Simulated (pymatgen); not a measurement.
# X-ray and neutron powder patterns of TiZn₂O₄

TiZn₂O₄, orthorhombic, space group Imma (No. 74), a = 5.972 Å, b = 6.024 Å and c = 8.741 Å (computed by DFT). Both patterns were computed from this one structure by kinematic theory, for X-rays of 0.6887 Å and neutrons of 1.622 Å (nuclear scattering alone). The axis d doesn’t depend on the wavelength, so lines of the same planes stand at the same place.

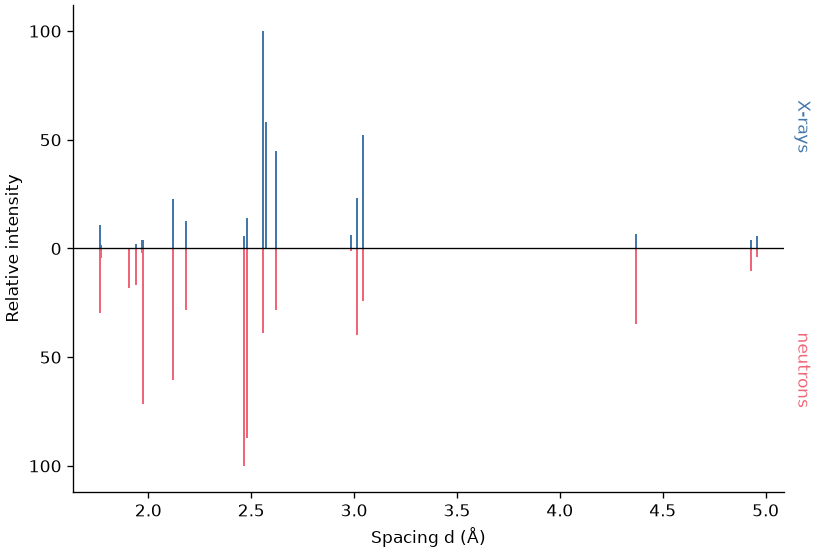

In the range that both cover, (211) (d = 2.558 Å) is the strongest line with X-rays and (202) (d = 2.466 Å) with neutrons. (202) goes from 6 % with X-rays to 100 % with neutrons. (211) goes from 100 % with X-rays to 39 % with neutrons. X-rays scatter from electrons, so Zn with 30 of them outweighs O with 8, and the atoms' scattering falls off towards small d. Neutrons scatter from nuclei, without such a fall-off, and with scattering lengths that have nothing to do with the number of electrons: 5.7 fm for Zn, −3.4 fm for Ti and 5.8 fm for O. The negative sign of Ti means a phase opposite to that of the other nuclei. The X-ray pattern was computed with the atoms at rest, the neutron pattern with B factors of 1.0 to 1.3 Å². Both patterns are scaled to their strongest line in the range shown; lines under about 1 % are missing. Whether TiZn₂O₄ takes this structure at room conditions isn't tested here.

Run times and hardware (pymatgen, TiZn2O4), all on 1 thread of Arm Neoverse V2, shared host:

| run | wall time |
| --- | --- |
| X-ray powder pattern | 1.2 s |
| neutron powder pattern | 1.2 s |
